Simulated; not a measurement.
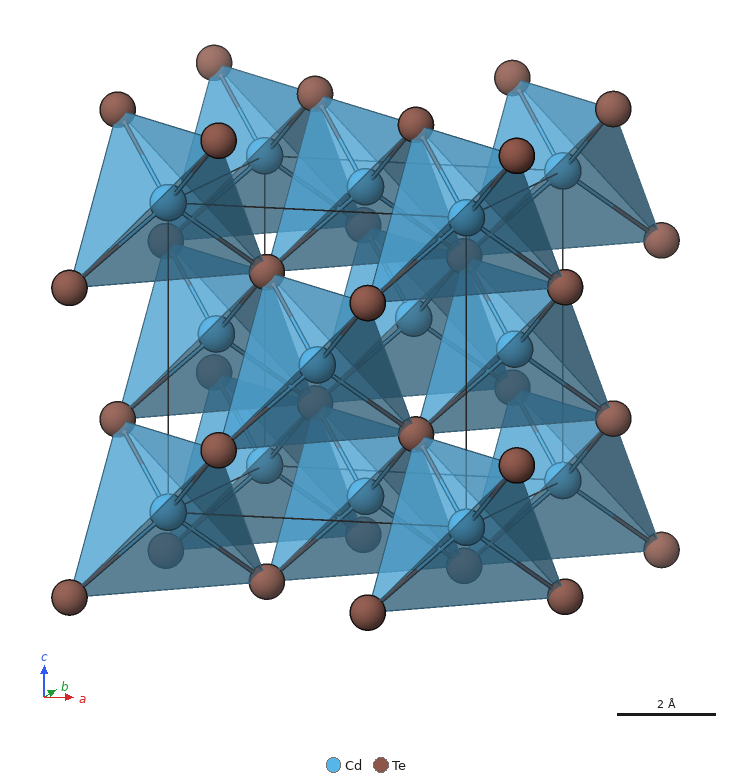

*The structure as given in the input (polyhedral view of the cell 4 times as large as that of the calculation, set on its symmetry axes, seen slightly off an axis; polyhedra are completed across the faces of the cell).*

# Single-point calculation of CdTe

- system: CdTe (F-43m, 2 atoms in the cell)
- method: DFT, PBE, plane waves, PAW, no spin polarisation

The structure derives from an entry of the Crystallography Open Database.

**The input**
```yaml
crystal:
  lattice:
    - [0.0, 3.205, 3.205]
    - [3.205, 0.0, 3.205]
    - [3.205, 3.205, 0.0]
  atoms:
    - { symbol: Cd, position: [0.0, 0.0, 0.0] }
    - { symbol: Te, position: [0.25, 0.25, 0.25] }
basis:
  ecutwfc: 240.0
kpoints:
  mp_grid: { grid: [6, 6, 6] }
hamiltonian:
  xc: pbe
scf:
  occupations: { method: gaussian, width: 0.1 }
output:
  forces: true
  stress: true
  eigenvalues: true
```

Run on 1 thread of Arm Neoverse V2, 24 GiB of memory available, shared host.

Run as:
```bash
dft run input.yaml --threads 1 --pin off --max-ram 2560MiB --backend cpu --events-out ev --progress --plain --runs-dir out
```

**The program's output**
```
Warning: basis.ecutwfc = 240 eV is below the records' recommended 420 eV, and the density's cutoff is lower with it unless basis.ecutrho_ratio is high enough to keep the records' density cutoff: compare with a run at a higher cutoff
Engine: dft, aarch64-unknown-linux-gnu
Pseudopotentials: kind: paw
Pseudopotential: Cd, paw, valence charge 20, recommended cutoff 420 eV (normal), Cd.paw
Pseudopotential: Te, paw, valence charge 16, recommended cutoff 420 eV (normal), Te.paw
Functional definition: PBE
  parameter kappa = 0.804
  parameter beta = 0.06672455060314922
  exchange = pbe_x(kappa = kappa, mu = beta*pi^2/3)
  correlation = pbe_c(beta = beta)
Crystal: 2 atoms, lattice volume = 65.844 Å³
Basis set: ecut = 240 eV, 537 PW (Γ), exchange–correlation on 48×48×48 points (8 copies of the dense FFT grid, shifted against one another)
Bands: 22, of which v1, the nominal top of the filled ones, is band 18 counted from 1 (17 counted from 0)
Symmetry: 24 space group operations
Space group: F-43m (ITA 216), of the structure as read, at distance tolerance 4.0e-5 Å
k-points: 16 of 216 (time reversal used)
Non-local potential: Cd, projectors of the file, l = 0: 3, l = 1: 2, l = 2: 2, l = 3: 1
Non-local potential: Te, projectors of the file, l = 0: 2, l = 1: 2, l = 2: 2, l = 3: 2
PAW form: soft (Blöchl's): semilocal exchange-correlation on the pseudo side does not see the compensation charge
PAW one-centre angular grid: Cd, 590 points (default); XC on 64 Gauss nodes
PAW one-centre angular grid: Te, 590 points (default); XC on 64 Gauss nodes
Initial density: superposition of atomic densities (neutral atoms: chi_scale 0, normalization atom), corrected by the library's trained network
Initial wavefunctions: pseudopotential atomic-orbital guess
Functional: x = pbe(κ = 0.804, μ = 0.2195149727645171), c = pbe(β = 0.06672455060314922)
SCF iter   1: F=—  HF=-15231.600573 eV  |F-HF|=—  |Δ(HF+E_count)|=         —  Δρ=3.17e-2  dr2=2.69e-1  ethr=1.77e-3  ⟨swp⟩=5.4  Hψ=1490  notcnv=0
preconditioner: auto → none  [insulator: Δε(μ)=0.793 eV  Ē_g=11.490 eV  σ=0.100 eV  W_gap=1.00  n_scr=14 (ndim 8)  ℏωp=19.4 eV  f_vac=0.173  D(μ)=0.00/eV (n_scr^D=0)  ε∞_Penn≈3.9]
SCF iter   2: F=—  HF=-15231.437654 eV  |F-HF|=—  |Δ(HF+E_count)|=   1.63e-1  Δρ=8.45e-3  dr2=2.98e-2  ethr=7.46e-4  ⟨swp⟩=2.0  Hψ=832  notcnv=0
SCF iter   3: F=—  HF=-15231.431144 eV  |F-HF|=—  |Δ(HF+E_count)|=   6.51e-3  Δρ=4.05e-3  dr2=3.77e-3  ethr=8.28e-5  ⟨swp⟩=2.0  Hψ=524  notcnv=0
SCF iter   4: F=—  HF=-15231.431104 eV  |F-HF|=—  |Δ(HF+E_count)|=   4.02e-5  Δρ=9.29e-4  dr2=8.04e-4  ethr=1.05e-5  ⟨swp⟩=2.0  Hψ=744  notcnv=0
SCF iter   5: F=—  HF=-15231.430921 eV  |F-HF|=—  |Δ(HF+E_count)|=   1.83e-4  Δρ=1.92e-4  dr2=2.09e-5  ethr=2.23e-6  ⟨swp⟩=2.1  Hψ=500  notcnv=0
SCF iter   6: F=—  HF=-15231.430928 eV  |F-HF|=—  |Δ(HF+E_count)|=   6.74e-6  Δρ=1.77e-5  dr2=1.26e-7  ethr=5.82e-8  ⟨swp⟩=2.4  Hψ=536  notcnv=0
SCF iter   7: F=-15231.430928 eV  HF=-15231.430928 eV  |F-HF|=9.70e-10  |Δ(HF+E_count)|=   3.26e-8  Δρ=2.27e-6  dr2=2.72e-9  ethr=2.78e-10  ⟨swp⟩=5.1  Hψ=1396  notcnv=0
SCF 1 converged in 7 iterations: F = -15231.430928 eV  dr2 = 2.72e-9
  greatest PAW one-centre occupation: 1.021 electrons in one spin orbital (limit 2), on the Cd atom at site 0 (counted from 0), in its partial waves of l = 2
```

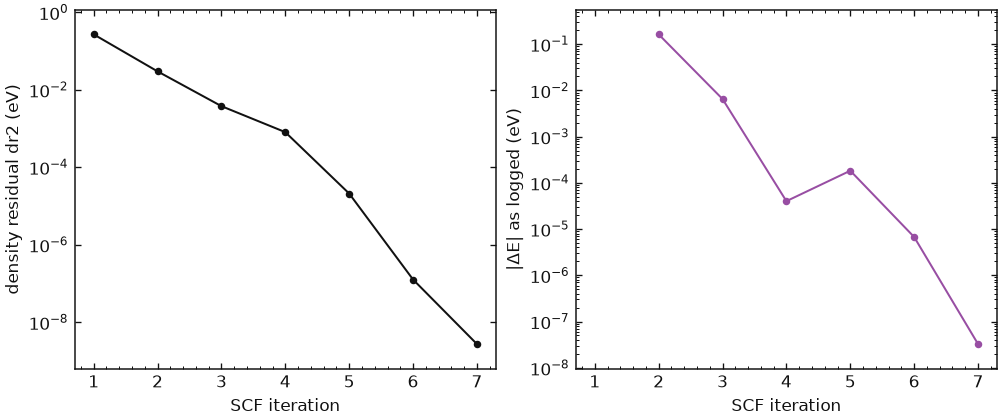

*Convergence of the self-consistent field: density residual dr2 and size of the energy change against the SCF iteration.*

The residual falls at every step.

```
SCF converged after 7 iterations
Free energy (F): -15231.430928 eV
Harris-Foulkes:  -15231.430928 eV  (|F-HF|=9.70e-10)
Internal energy: -15231.430928 eV  (E = F + TS)
E sigma→0 (E₀):  -15231.430928 eV
Fermi energy:    8.354093 eV
--- Per-component energies (eV) ---
  E_band       = -790.765569
  E_kinetic    = 710.256225
  E_local      = -5339.221271  (includes V_loc(G=0)·N_el)
  E_nonlocal   = -291.812157
  E_hartree    = 2693.155700
  E_xc         = -305.836481
  E_vxc        = -331.940460  (∫ρ·V_xc dr)
  E_paw        = -8743.222940  (= ΣΔE_a)
  E_vpaw       = -924.356489  (= ΣTr[D̂ρ^β])
  E_aug_tail   = -0.004703  (compensation charges beyond the density's cutoff)
  E_ewald      = -3954.745301
  E_smearing   = -0.000000  (= −TS)
  E_closure    = 0.000000  (closes the sum)
  Σ components = -15231.430928   (vs F -15231.430928, Δ=0.00e0)
--- Forces (eV/Å), atoms counted from 1 ---
  atom   1  Cd     0.00000000    -0.00000000     0.00000000
  atom   2  Te    -0.00000000     0.00000000     0.00000000
  max |Σ_I F_I| component: 1.20e-16 eV/Å
--- Stress (GPa, compression-positive) ---
        4.329477       0.000000      -0.000000
       -0.000000       4.329477       0.000000
       -0.000000       0.000000       4.329477
  P = ⅓ Tr σ = 4.3295 GPa (43.295 kbar)
--- Band table (eV; the first three rows and the last of 16) ---
  k-point 0: bands = ["-95.2604", "-56.1180", "-56.1180", "-56.1180", "-28.6309", "-28.6309", "-28.6309", "-28.6202", "-28.6202", "-3.4722", "-0.6941", "-0.6941", "-0.6941", "-0.4305", "-0.4305", "7.9264", "7.9264", "7.9264", "8.7691", "12.6017", "12.6017", "12.6017"]
  k-point 1: bands = ["-95.2650", "-56.1337", "-56.1233", "-56.1233", "-28.6695", "-28.6521", "-28.6521", "-28.6369", "-28.6369", "-3.3715", "-0.6981", "-0.6981", "-0.6633", "-0.4624", "-0.4624", "6.1376", "7.6863", "7.6863", "9.8582", "12.7082", "12.9498", "12.9498"]
  k-point 2: bands = ["-95.2669", "-56.1331", "-56.1331", "-56.1253", "-28.6673", "-28.6673", "-28.6580", "-28.6580", "-28.6514", "-3.1710", "-0.6984", "-0.6984", "-0.4800", "-0.4800", "-0.3338", "4.2198", "7.2781", "7.2781", "9.9004", "13.2131", "13.2131", "14.2868"]
  k-point 15: bands = ["-95.2639", "-56.1288", "-56.1284", "-56.1202", "-28.6626", "-28.6552", "-28.6531", "-28.6462", "-28.6421", "-2.9627", "-0.5964", "-0.5858", "-0.5083", "-0.4682", "0.1598", "3.5764", "5.6043", "5.6984", "11.7020", "11.7137", "14.7217", "15.0033"]
```

**Results in brief**

| quantity | value |
| --- | --- |
| outcome | converged |
| space group (tolerance 0.01 Å) | F-43m (216) |
| electrons treated | 36 |
| free energy | −15231.4309 eV |
| Fermi energy | 8.354 eV |
| gap on the k-point mesh | 0.84 eV |
| pressure | 4.33 GPa |
| largest force (length of the vector) | under 0.001 eV/Å |
| wall time | 0.99 s |
| peak memory | 0.28 GiB |

**Remarks**

These settings are looser than, or depart from, a standard set-up, so the numbers are not reference values for this system. The k-point mesh is coarse (a preliminary or cheap run), so energies and forces are approximate. The program warns: the cutoff is below the recommended one.
